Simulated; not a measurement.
## The substitutional impurity Be_Zn in ZnO (P6_3mc) at charge 0

Wanted: the geometry of Be_Zn at charge 0 in ZnO (P6_3mc), and the states that it brings. We take a cell of 72 host atoms with 1 Zn taken out and 1 Be put in.

Method: plane-wave PAW DFT, PBE; relaxation and single points of a defect supercell.

### Step 1. Starting point

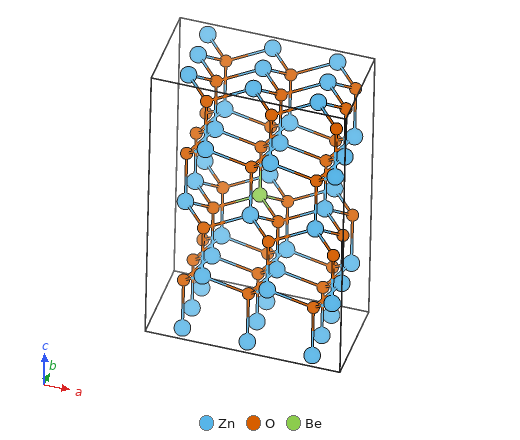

The cell as given, slightly off an axis (zinc blue, oxygen orange, beryllium green). Some periodic images of atoms are drawn too.

The cell holds 72 atoms: 35 Zn, 36 O and 1 Be. Its edges and angles: a = 9.840 Å, b = 9.840 Å, c = 10.588 Å, α = 90.0°, β = 90.0°, γ = 120.0°. It derives from ZnO (space group P6_3mc). Nearest the centre at fractional (0.444, 0.556, 0.001): Be34 at 0.00 Å, O16 at 2.00 Å, O48 at 2.00 Å, O40 at 2.00 Å, O35 at 2.01 Å, Zn13 at 3.25 Å, Zn45 at 3.25 Å, Zn9 at 3.25 Å.

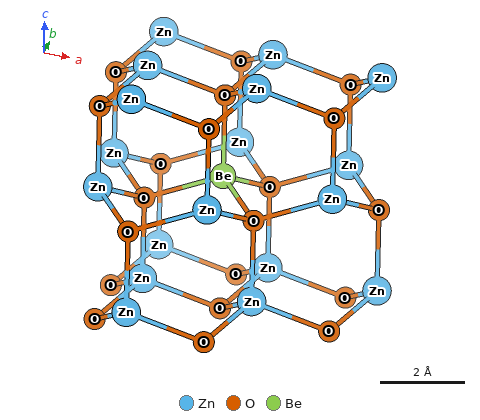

The atoms within 5 Å of the centre.

Coordinates:

```xyz
72
Lattice="9.8399 0.0000 0.0000 -4.9199 8.5216 0.0000 0.0000 0.0000 10.5879" Properties=species:S:1:pos:R:3 pbc="T T T"
Zn    1.6400    0.9468    2.6547
Zn    0.0000    1.8937    0.0077
O     0.0000    1.8937    2.0146
O     1.6400    0.9468    4.6616
Zn    1.6400    0.9468    7.9487
Zn    0.0000    1.8937    5.3017
O     0.0000    1.8937    7.3085
O     1.6400    0.9468    9.9555
Zn    0.0000    3.7874    2.6547
Zn   -1.6400    4.7342    0.0077
O    -1.6400    4.7342    2.0146
O     0.0000    3.7874    4.6616
Zn    0.0000    3.7874    7.9487
Zn   -1.6400    4.7342    5.3017
O    -1.6400    4.7342    7.3085
O     0.0000    3.7874    9.9555
Zn   -1.6400    6.6279    2.6547
Zn   -3.2800    7.5747    0.0077
O    -3.2800    7.5747    2.0146
O    -1.6400    6.6279    4.6616
Zn   -1.6400    6.6279    7.9487
Zn   -3.2800    7.5747    5.3017
O    -3.2800    7.5747    7.3085
O    -1.6400    6.6279    9.9555
Zn    4.9199    0.9468    2.6547
Zn    3.2800    1.8937    0.0077
O     3.2800    1.8937    2.0146
O     4.9199    0.9468    4.6616
Zn    4.9199    0.9468    7.9487
Zn    3.2800    1.8937    5.3017
O     3.2800    1.8937    7.3085
O     4.9199    0.9468    9.9555
Zn    3.2800    3.7874    2.6547
Be    1.6400    4.7342    0.0077
O     1.6400    4.7342    2.0146
O     3.2800    3.7874    4.6616
Zn    3.2800    3.7874    7.9487
Zn    1.6400    4.7342    5.3017
O     1.6400    4.7342    7.3085
O     3.2800    3.7874    9.9555
Zn    1.6400    6.6279    2.6547
Zn    0.0000    7.5747    0.0077
O     0.0000    7.5747    2.0146
O     1.6400    6.6279    4.6616
Zn    1.6400    6.6279    7.9487
Zn    0.0000    7.5747    5.3017
O     0.0000    7.5747    7.3085
O     1.6400    6.6279    9.9555
Zn    8.1999    0.9468    2.6547
Zn    6.5599    1.8937    0.0077
O     6.5599    1.8937    2.0146
O     8.1999    0.9468    4.6616
Zn    8.1999    0.9468    7.9487
Zn    6.5599    1.8937    5.3017
O     6.5599    1.8937    7.3085
O     8.1999    0.9468    9.9555
Zn    6.5599    3.7874    2.6547
Zn    4.9199    4.7342    0.0077
O     4.9199    4.7342    2.0146
O     6.5599    3.7874    4.6616
Zn    6.5599    3.7874    7.9487
Zn    4.9199    4.7342    5.3017
O     4.9199    4.7342    7.3085
O     6.5599    3.7874    9.9555
Zn    4.9199    6.6279    2.6547
Zn    3.2800    7.5747    0.0077
O     3.2800    7.5747    2.0146
O     4.9199    6.6279    4.6616
Zn    4.9199    6.6279    7.9487
Zn    3.2800    7.5747    5.3017
O     3.2800    7.5747    7.3085
O     4.9199    6.6279    9.9555
```

Known beforehand: the electronic dielectric constant, (5.21, 5.21, 5.27), and the static one, (10.46, 10.46, 11.47), from a response run on this crystal (DFPT, PBE) at that run's own cell.

The cell's shortest repeat is 9.8 Å.

### Step 2. Relaxation, PBE

Random displacements of about 0.03 Å break the site symmetry at the start, so that the relaxation can reach a distorted minimum if there is one. Forces are taken at the zone centre alone.

Contents of q0.relax_smeared/input.yaml:

```yaml
crystal:
  lattice:
    - [3.27996292, 0.0, 0.0]
    - [-1.63998146, 2.84053121, 0.0]
    - [0.0, 0.0, 5.29396839]
  atoms:
    - { symbol: Zn, position: [0.66666667, 0.33333333, 0.50145862] }
    - { symbol: Zn, position: [0.33333333, 0.66666667, 0.00145862] }
    - { symbol: O, position: [0.33333333, 0.66666667, 0.38054138] }
    - { symbol: O, position: [0.66666667, 0.33333333, 0.88054138] }
  supercell: [3, 3, 2]
  defects: [{ substitution: { at: 33, symbol: Be } }]
basis:
  ecutwfc: 420
  xc_grid: 2
hamiltonian:
  xc: pbe
  pseudopotentials: { kind: paw, paw: { folder: soft_1 } }
kpoints:
  mp_grid: { grid: [1, 1, 1] }
scf:
  occupations: { method: fermi_dirac, width: 0.01 }
  max_iter: 80
output:
  forces: true
  charged_corrections:
    epsilon: [5.21, 5.21, 5.27]
    static_epsilon: [10.46, 10.46, 11.47]
relax:
  f_tol: 0.008
  max_steps: 80
  random_displacement: { amplitude: 0.03, seed: 5 }
checkpoint:
  write: "../q0.relax_smeared.run"
  compress: false
  write_wavefunctions: true
  write_every: 100000
```

Started as:

```bash
> dft run input.yaml --threads 4 --pin off --max-ram 7536MiB --backend cpu --events-out ev --progress --plain --runs-dir out
```

Numbers of over 12 decimals in the logs are rounded to 6 here.

What it wrote:

```text
[... repeated set-up lines and file paths are left out, and long positions are rounded to six places ...]
Engine: dft, aarch64-unknown-linux-gnu
Pseudopotentials: kind: paw
Pseudopotential: Zn, paw, valence charge 12, recommended cutoff 420 eV (normal), soft_1/Zn.paw
Pseudopotential: O, paw, valence charge 6, recommended cutoff 420 eV (normal), soft_1/O.paw
Pseudopotential: Be, paw, valence charge 2, recommended cutoff 420 eV (normal), soft_1/Be.paw
Functional definition: PBE
  parameter kappa = 0.804
  parameter beta = 0.066725
  exchange = pbe_x(kappa = kappa, mu = beta*pi^2/3)
  correlation = pbe_c(beta = beta)
Crystal: 72 atoms, lattice volume = 887.815 Å³
Basis set: ecut = 420 eV, 17399 PW (Γ), exchange–correlation on 144×144×144 points (8 copies of the dense FFT grid, shifted against one another)
Bands: 391, of which v1, the nominal top of the filled ones, is band 319 counted from 1 (318 counted from 0)
Symmetry: 1 space group operations
k-points: 1
Non-local potential: Zn, projectors of the file, l = 0: 2, l = 1: 2, l = 2: 3, l = 3: 1
Non-local potential: O, projectors of the file, l = 0: 2, l = 1: 2, l = 2: 1
Non-local potential: Be, projectors of the file, l = 0: 2, l = 1: 2, l = 2: 1
PAW form: soft (Blöchl's): semilocal exchange-correlation on the pseudo side does not see the compensation charge
PAW one-centre angular grid: Zn, 590 points (default); XC on 64 Gauss nodes
PAW one-centre angular grid: O, 110 points (default); XC on 64 Gauss nodes
PAW one-centre angular grid: Be, 110 points (default); XC on 64 Gauss nodes
Initial density: superposition of atomic densities (chi_scale 0.1, normalization cell, long waves kept (reshape's long-wave potential 0.29 eV rms))
Initial wavefunctions: pseudopotential atomic-orbital guess
Functional: x = pbe(κ = 0.804, μ = 0.219515), c = pbe(β = 0.066725)
SCF iter   1: F=—  HF=-136716.273731 eV  |F-HF|=—  |Δ(HF+E_count)|=         —  Δρ=1.09e-1  dr2=5.81e1  ethr=3.10e-3  ⟨swp⟩=6.0  Hψ=1554  notcnv=0  defer=50
preconditioner: auto → Resta (q_TF=auto, 2.582 Å⁻¹)  ε∞=6.4  [insulator: Δε(μ)=1.027 eV  Ē_g=13.578 eV  σ=0.010 eV  W_gap=1.00  n_scr=242 (ndim 8)  ℏωp=31.5 eV  f_vac=0.001  D(μ)=0.00/eV (n_scr^D=0)  ε∞_Penn≈6.4]
SCF iter   2: F=—  HF=-136700.472097 eV  |F-HF|=—  |Δ(HF+E_count)|=    1.58e1  Δρ=2.38e-2  dr2=4.90e0  ethr=3.10e-3  ⟨swp⟩=3.0  Hψ=743  notcnv=0  defer=63
SCF iter   3: F=—  HF=-136698.467288 eV  |F-HF|=—  |Δ(HF+E_count)|=    2.00e0  Δρ=1.80e-2  dr2=2.94e0  ethr=7.68e-4  ⟨swp⟩=2.0  Hψ=742  notcnv=0  defer=63
SCF iter   4: F=—  HF=-136698.304243 eV  |F-HF|=—  |Δ(HF+E_count)|=   1.63e-1  Δρ=7.80e-3  dr2=3.79e-1  ethr=4.60e-4  ⟨swp⟩=3.0  Hψ=628  notcnv=0  defer=63
SCF iter   5: F=—  HF=-136698.453799 eV  |F-HF|=—  |Δ(HF+E_count)|=   1.50e-1  Δρ=2.04e-3  dr2=4.75e-2  ethr=5.94e-5  ⟨swp⟩=3.0  Hψ=744  notcnv=0  defer=63
SCF iter   6: F=—  HF=-136698.457539 eV  |F-HF|=—  |Δ(HF+E_count)|=   3.74e-3  Δρ=9.58e-4  dr2=6.44e-3  ethr=7.45e-6  ⟨swp⟩=3.0  Hψ=639  notcnv=0  defer=63
SCF iter   7: F=—  HF=-136698.461826 eV  |F-HF|=—  |Δ(HF+E_count)|=   4.29e-3  Δρ=7.61e-4  dr2=2.80e-3  ethr=1.01e-6  ⟨swp⟩=2.0  Hψ=620  notcnv=0  defer=63
SCF iter   8: F=—  HF=-136698.460721 eV  |F-HF|=—  |Δ(HF+E_count)|=   1.11e-3  Δρ=2.10e-4  dr2=2.76e-4  ethr=4.39e-7  ⟨swp⟩=2.0  Hψ=611  notcnv=0  defer=63
SCF iter   9: F=—  HF=-136698.461907 eV  |F-HF|=—  |Δ(HF+E_count)|=   1.19e-3  Δρ=4.24e-5  dr2=2.19e-5  ethr=4.33e-8  ⟨swp⟩=2.0  Hψ=609  notcnv=0  defer=63
SCF iter  10: F=-136698.461910 eV  HF=-136698.461910 eV  |F-HF|=1.46e-7  |Δ(HF+E_count)|=   2.95e-6  Δρ=1.05e-5  dr2=1.36e-6  ethr=2.51e-10  ⟨swp⟩=3.0  Hψ=1346  notcnv=0
SCF 1 converged in 10 iterations: F = -136698.461910 eV  dr2 = 1.36e-6
  greatest PAW one-centre occupation: 0.988 electrons in one spin orbital (limit 2), on the Zn atom at site 8 (counted from 0), in its partial waves of l = 2
relax step   1: F+E_penalty+E_count = -136698.46190981 eV  Δ(F+E_penalty+E_count) = +0.000e0 eV  max|allowed force component| = 2.174e0 eV/Å  Δτ_max = 0.0000 Å  (10 SCF iters, dr2 threshold 1.60e-6 eV, accepted)
[... the SCF cycles and remarks between the steps are left out from here to the last step ...]
relax step   2: F+E_penalty+E_count = -136699.73103237 eV  Δ(F+E_penalty+E_count) = -1.269e0 eV  max|allowed force component| = 1.289e0 eV/Å  Δτ_max = 0.1804 Å  (6 SCF iters, dr2 threshold 1.00e-4 eV, accepted)
relax step   3: F+E_penalty+E_count = -136699.90831766 eV  Δ(F+E_penalty+E_count) = -1.773e-1 eV  max|allowed force component| = 1.258e0 eV/Å  Δτ_max = 0.0425 Å  (5 SCF iters, dr2 threshold 1.00e-4 eV, accepted)
relax step   4: F+E_penalty+E_count = -136700.19011852 eV  Δ(F+E_penalty+E_count) = -2.818e-1 eV  max|allowed force component| = 4.000e-1 eV/Å  Δτ_max = 0.1215 Å  (6 SCF iters, dr2 threshold 1.00e-4 eV, accepted)
relax step   5: F+E_penalty+E_count = -136700.20481089 eV  Δ(F+E_penalty+E_count) = -1.469e-2 eV  max|allowed force component| = 5.486e-2 eV/Å  Δτ_max = 0.0479 Å  (6 SCF iters, dr2 threshold 1.62e-5 eV, accepted)
relax step   6: F+E_penalty+E_count = -136700.20616973 eV  Δ(F+E_penalty+E_count) = -1.359e-3 eV  max|allowed force component| = 7.850e-3 eV/Å  Δτ_max = 0.0059 Å  (7 SCF iters, dr2 threshold 1.88e-7 eV, accepted)
iter 1 solved again at ethr=2.00e-11 eV; its pass at ethr=3.10e-3 eV (dr2=1.28e-7 eV) is discarded
SCF iter   1: F=—  HF=-136700.205610 eV  |F-HF|=—  |Δ(HF+E_count)|=         —  Δρ=6.50e-6  dr2=1.40e-7  ethr=2.00e-11  ⟨swp⟩=2.0  Hψ=1403  notcnv=0  defer=63
SCF iter   2: F=—  HF=-136700.206170 eV  |F-HF|=—  |Δ(HF+E_count)|=   5.60e-4  Δρ=2.91e-6  dr2=4.41e-8  ethr=1.00e-11  ⟨swp⟩=2.0  Hψ=1643  notcnv=0
SCF iter   3: F=-136700.206170 eV  HF=-136700.206170 eV  |F-HF|=5.53e-10  |Δ(HF+E_count)|=  1.75e-10  Δρ=1.65e-6  dr2=1.75e-8  ethr=6.91e-12  ⟨swp⟩=2.0  Hψ=1016  notcnv=0
SCF 7 converged in 3 iterations: F = -136700.206170 eV  dr2 = 1.75e-8
relax step   7: F+E_penalty+E_count = -136700.20616974 eV  Δ(F+E_penalty+E_count) = -9.837e-9 eV  max|allowed force component| = 7.849e-3 eV/Å  Δτ_max = 0.0000 Å  (3 SCF iters, accepted)
NSCF: frozen V_eff on 1 k-points
the band table was solved once a step of the walk had ended and its energy, with any forces and stress, was formed, with the checks that follow a solve (1368 applications of the Hamiltonian). They found nothing against the state; [...]
SCF converged after 3 iterations
Free energy (F): -136700.206170 eV
Harris-Foulkes:  -136700.206170 eV  (|F-HF|=5.53e-10)
Internal energy: -136700.206170 eV  (E = F + TS)
E sigma→0 (E₀):  -136700.206170 eV
Fermi energy:    6.914406 eV
--- Per-component energies (eV) ---
  E_band       = 791.689424
  E_kinetic    = 11171.673471
  E_local      = -79457.827930  (includes V_loc(G=0)·N_el)
  E_nonlocal   = 30786.223541
  E_hartree    = 29870.006773
  E_xc         = -5297.878876
  E_vxc        = -5036.643382  (∫ρ·V_xc dr)
  E_paw        = -72432.608053  (= ΣΔE_a)
  E_vpaw       = -16411.763951  (= ΣTr[D̂ρ^β])
  E_aug_tail   = 0.017908  (compensation charges beyond the density's cutoff)
  E_ewald      = -51339.813003
  E_smearing   = -0.000000  (= −TS)
  E_closure    = 0.000000  (closes the sum)
  Σ components = -136700.206170   (vs F -136700.206170, Δ=0.00e0)
--- Forces (eV/Å), atoms counted from 1 ---
  atom   1  Zn    -0.00015973    -0.00032064    -0.00216630
  atom   2  Zn    -0.00054638     0.00566082     0.00106158
  [... 6 atoms left out ...]
  atom   9  Zn     0.00417938     0.00220900    -0.00343314
  [... 3 atoms left out ...]
  atom  13  Zn     0.00426625     0.00217219     0.00123170
  [... 2 atoms left out ...]
  atom  16  O     -0.00784911    -0.00358440     0.00151104
  [... 17 atoms left out ...]
  atom  34  Be    -0.00018522    -0.00145915    -0.00768930
  atom  35  O      0.00042220     0.00048151     0.00422587
  [... 1 atom left out ...]
  atom  37  Zn    -0.00432708     0.00256460     0.00120161
  [... 2 atoms left out ...]
  atom  40  O      0.00738232    -0.00261644     0.00155730
  atom  41  Zn     0.00004411    -0.00565666    -0.00415595
  [... 3 atoms left out ...]
  atom  45  Zn    -0.00005482    -0.00399467     0.00166643
  [... 2 atoms left out ...]
  atom  48  O      0.00027199     0.00626552     0.00161195
  [... 24 atoms left out ...]
  max |Σ_I F_I| component: 4.36e-4 eV/Å
--- Band table (eV) ---
  k-point 0: bands = ["-11.2016", "-10.8912", "-10.8584", "-10.7876", [... 383 left out ...] "15.3768", "15.3768", "15.6509", "15.6512"]
--- Relaxed structure (7 steps of the walk, 7 accepted, 0 SCFs on fresh bases) ---
  F+E_penalty+E_count = -136700.20616974 eV   max|allowed force component| = 7.849e-3 eV/Å
  atoms:
    - { symbol: Zn, position: [0.222343, 0.111334, 0.251149] }
    - { symbol: Zn, position: [0.116896, 0.227779, -8.052140647757734e-5] }
    [... 6 atoms left out ...]
    - { symbol: Zn, position: [0.227741, 0.447133, 0.243202] }
    [... 3 atoms left out ...]
    - { symbol: Zn, position: [0.227669, 0.447093, 0.757927] }
    [... 2 atoms left out ...]
    - { symbol: O, position: [0.251390, 0.458960, 0.949108] }
    [... 17 atoms left out ...]
    - { symbol: Be, position: [0.444437, 0.555508, 0.002044] }
    - { symbol: O, position: [0.444423, 0.555475, 0.163255] }
    [... 1 atom left out ...]
    - { symbol: Zn, position: [0.552773, 0.447086, 0.757921] }
    [... 2 atoms left out ...]
    - { symbol: O, position: [0.540927, 0.458947, 0.949103] }
    - { symbol: Zn, position: [0.552766, 0.772163, 0.243225] }
    [... 3 atoms left out ...]
    - { symbol: Zn, position: [0.552769, 0.772181, 0.757919] }
    [... 2 atoms left out ...]
    - { symbol: O, position: [0.540948, 0.748544, 0.949110] }
    [... 24 atoms left out ...]
```

Run time: 50 s. Hardware: 4 threads of Arm Neoverse V2, shared host; peak memory 1.4 GiB.

Step by step:

```tsv
step	energy less that of the first step (eV)	largest force component (eV/Å)
1	0.0000	2.1740
2	-1.2691	1.2892
3	-1.4464	1.2583
4	-1.7282	0.4000
5	-1.7429	0.0549
6	-1.7443	0.0078
7	-1.7443	0.0078
```

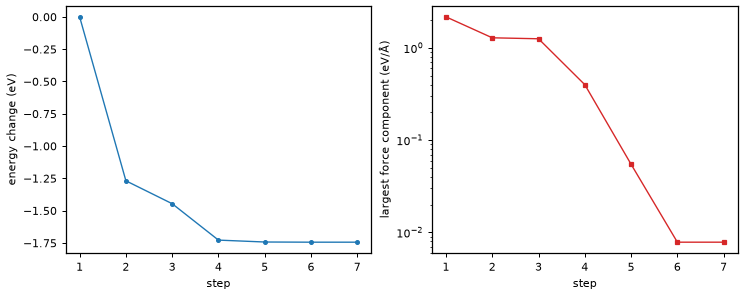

Energy and largest force along the relaxation.

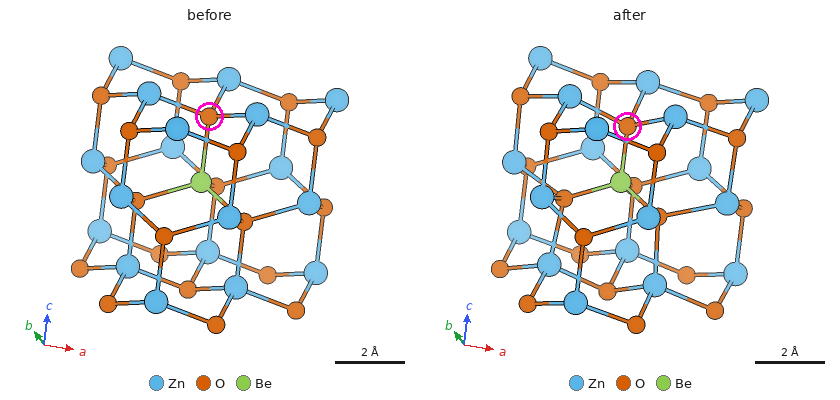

Before and after: the atoms that start within 5 Å of the centre. O35, which moves most, is ringed if it is among them.

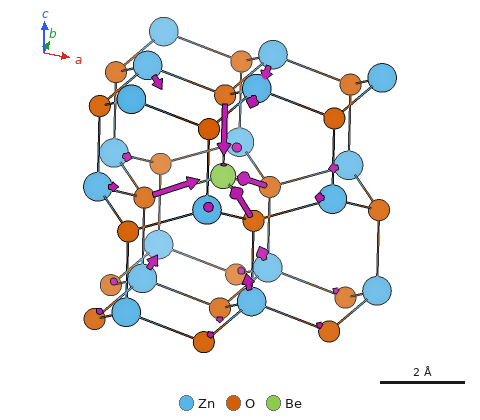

Displacements in the relaxation from the typed sites near the centre, exaggerated, the mean shift taken out; the longest in the cell stands for 0.28 Å.

The atoms that moved most (Å, from the sites as typed, ahead of the random displacement, the mean shift of all atoms taken out):

```tsv
atom	dx	dy	dz	length
O35	0.000	0.000	-0.282	0.282
O16	0.215	0.124	0.097	0.267
O40	-0.215	0.124	0.097	0.267
O48	0.000	-0.248	0.097	0.267
Zn45	0.000	-0.047	0.080	0.093
Zn13	0.040	0.023	0.080	0.093
Zn37	-0.040	0.023	0.080	0.093
Zn9	0.041	0.024	-0.076	0.089
```

The largest force component ends at 0.0078 eV/Å, within the tolerance of 0.008 eV/Å. The energy fell by 1.74 eV, counted from the randomly displaced start.

Neighbours of Be34 at the end:

```tsv
atom	distance (Å)
O35	1.707
O48	1.738
O16	1.738
O40	1.738
Zn41	3.151
Zn9	3.151
Zn33	3.151
Zn45	3.177
Zn13	3.177
Zn37	3.177
Zn66	3.224
Zn42	3.224
Zn58	3.224
Zn26	3.224
Zn10	3.224
Zn2	3.224
```

(Part 1 of 2 ends here.)

[Logs are printed without paths, hosts, clocks, repeated set-up lines and the standing remarks that a program may print on its own settings, such as how far it seeks lower states.]

[Hosts, paths, dates, database ids (printed as entryN), source tags and the programs' standing remarks are cut or masked in the printed files.]

[A defect's name tells the site on which it was built; relaxed atoms can leave that site.]

[For some hosts the program warned that the k-mesh of the response run may be too coarse for force constants and the static dielectric constant; such warnings are not shown here.]
